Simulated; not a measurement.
# How the lattice of Cs takes up heat

Cs, cubic, space group Fm3̄m (No. 225); a = 7.284 Å. The phonons behind the curve were computed with LDA by linear response on a 2 × 2 × 2 mesh of wavevectors (a plane-wave cutoff of 653 eV and 8 × 8 × 8 k-points).

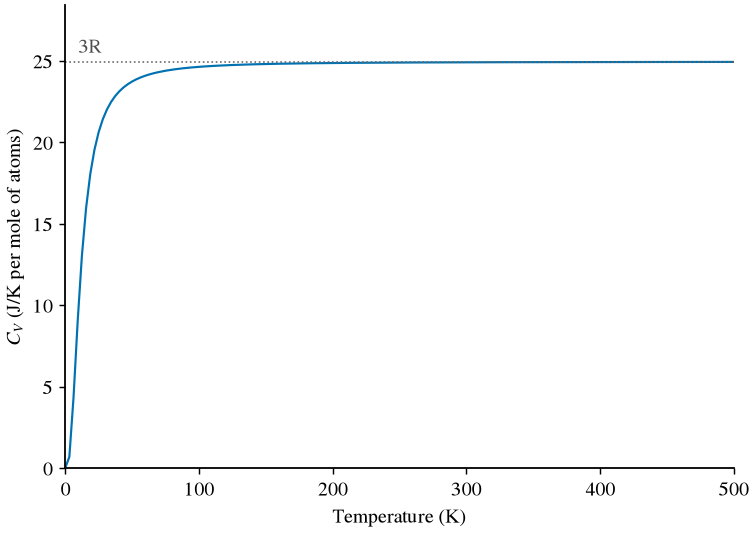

At 300 K the heat capacity is 24.9 J/K per mole of atoms, 100 % of the classical 3R = 24.9. It passes half of the classical value at 12 K. The highest phonon frequency is 42 cm⁻¹, which corresponds to 60 K: far below that temperature the stiffest modes are hardly excited. The calculation is harmonic and at constant volume, so a measured heat capacity at constant pressure lies somewhat higher at high temperature.

This is not the usual form of Cs, which has the space group Im3̄m.

Cost of the run (DFPT phonons and electron-phonon coupling, LDA, Cs, 1 atom, k-mesh 8×8×8, cutoff 653.1 eV, q-mesh 2×2×2): 59 s of wall time on 4 threads of Arm Neoverse V2, shared host.
